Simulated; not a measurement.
**Single-point calculation of CH₂B**

The run: single-point calculation of CH₂B, multiplicity 2, SMILES [B]=C. Method and program: UKS PBE-D4/def2-TZVPP.

The geometry is a minimum found at another level. The geometry comes from this level: PBE0-D4/def2-TZVP.

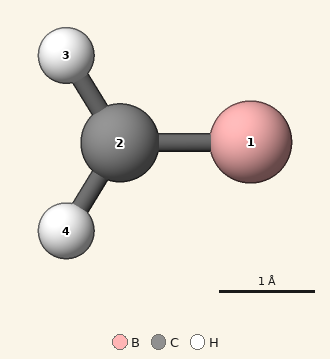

*The input geometry (ball-and-stick view, seen at an oblique angle; atoms are numbered from 1 in the order of the input).*

Bond lengths as drawn: B–C 1.38 Å and C–H 1.09 Å.

Input file
```yaml
crystal:
  periodic: [false, false, false]
  atoms:
    - {symbol: B, position_ang: [0.154037, -0.971637, 0.880814]}
    - {symbol: C, position_ang: [-0.007153, 0.045066, -0.040861]}
    - {symbol: H, position_ang: [0.577108, 0.958673, 0.012753]}
    - {symbol: H, position_ang: [-0.723992, -0.032101, -0.852706]}
basis:
  gaussian: {orbitals: def2-TZVPP}
magnetization: {spin_polarized: true, initial_magnetization: 1}
hamiltonian: {xc: pbe, dispersion: d4}
```

Hardware: 2 threads of Arm Neoverse V2, 95 GiB of memory available, shared host.

Run as:
```bash
dft run in.yaml --threads 2 --pin off --events-out ev --progress --plain --max-ram 4352MiB
```

Output
```
Functional definition: PBE
  name "PBE"
  cite "Perdew, Burke & Ernzerhof, Phys. Rev. Lett. 77, 3865 (1996) doi:10.1103/PhysRevLett.77.3865"
  parent pbe
  parameter kappa = 0.804
  parameter beta = 0.06672455060314922
  exchange = pbe_x(kappa = kappa, mu = beta*pi^2/3)
  correlation = pbe_c(beta = beta)
467 factors; their error is unknown
mean field evaluation 1: about -1727.9490 eV, gradient 4.9e1 eV
mean field evaluation 2: about -1684.0263 eV, gradient 8.5e1 eV
mean field evaluation 4: about -1738.6787 eV, gradient 1.1e1 eV
mean field evaluation 8: about -1739.4237 eV, gradient 2.0e-1 eV
mean field evaluation 16: about -1739.4238 eV, gradient 5.4e-5 eV
mean field evaluation 32: about -1738.3453 eV, gradient 8.5e0 eV
mean field -1739.42379242 eV, -63.9226453477 hartree, gradient 5.4e-5 eV, S^2 0.761577; 4 other end points of the search recorded, 0 dependent functions left out
reference -1739.42382520 eV, -63.9226465524 hartree; 7, 6 occupied and 83, 84 virtual orbitals, 467 factors
Total energy: -1739.46164646 eV, -63.9240364578 hartree
```

Summary

```csv
quantity,value
outcome,converged
total energy,−1739.4616 eV
mean-field energy,−1739.4238 eV
dispersion energy,−0.0378 eV
⟨S²⟩,0.762
SCF solution under orbital rotations,stable
wall time,1.9 s (CPU time 3.6 s)
peak memory,0.13 GiB
```
